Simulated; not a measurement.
System: C lifted off a slab of content Pt₄.

The given structure:
```yaml
crystal:
  lattice:
    - [2.77050, 0.00000, 0.00000]
    - [-1.38520, 2.39930, 0.00000]
    - [0.00000, 0.00000, 25.78630]
  atoms:
    - { symbol: Pt, position: [0.66667, 0.33333, 0.32963] }
    - { symbol: Pt, position: [0.33333, 0.66667, 0.41736] }
    - { symbol: Pt, position: [0.00000, 0.00000, 0.50408] }
    - { symbol: Pt, position: [0.66667, 0.33333, 0.59201] }
    - { symbol: C, position: [0.33333, 0.66667, 0.63477] }
```

Method: energy and normal force of an adatom against its height over the highest atom of the given rigid slab, above the lowest point of a coarse grid of places, energies count from that point, plane waves with PAW datasets, Γ-centred k mesh. Level: PBEsol, no spin polarisation.

wave cutoff 420 eV; k mesh 12×12×1; occupations Gaussian; smearing width 0.1 eV; boundary dipole corrected; adsorbate C.

Predict the energy and force along normal against height. The height takes the values 0.553, 0.803, 1.103, 1.403, 1.803, 2.303, 3.103, 4.103 Å.

The energy is 2.578 eV at height 0.553 Å and 3.990 eV at 4.103 Å; the lowest computed point is at height 1.103 Å (0.000 eV). The force along normal goes from 8.8 eV/Å at height 0.553 Å to −0.1 eV/Å at 4.103 Å, not monotonically, with a low of −3.1 eV/Å at 1.803 Å, and changes sign near 1.10 Å.

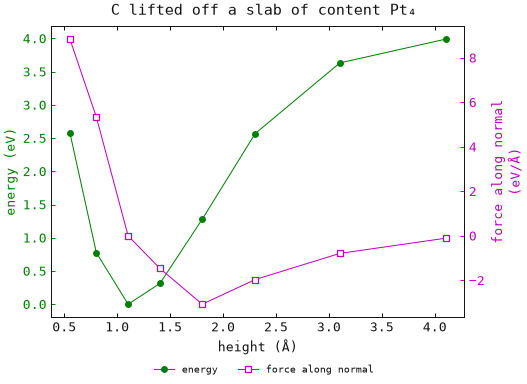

Keep in mind: without spin the lifted atom lies too high; xc potential rough in thin density.

Wall time of the runs with 5 atoms in the input: PBEsol single point (7 runs), 17 to 30 s each; PBEsol relaxation, 2.2 min. They ran on 2 threads of AMD EPYC 7571. Launch command: `dft run input.yaml --threads 2 --pin off --max-ram 5120MiB --backend cpu --events-out ev --progress --plain --runs-dir out`. The times give a sense of scale, and aren't a controlled comparison. The hosts were shared with other jobs. The program was a development build.
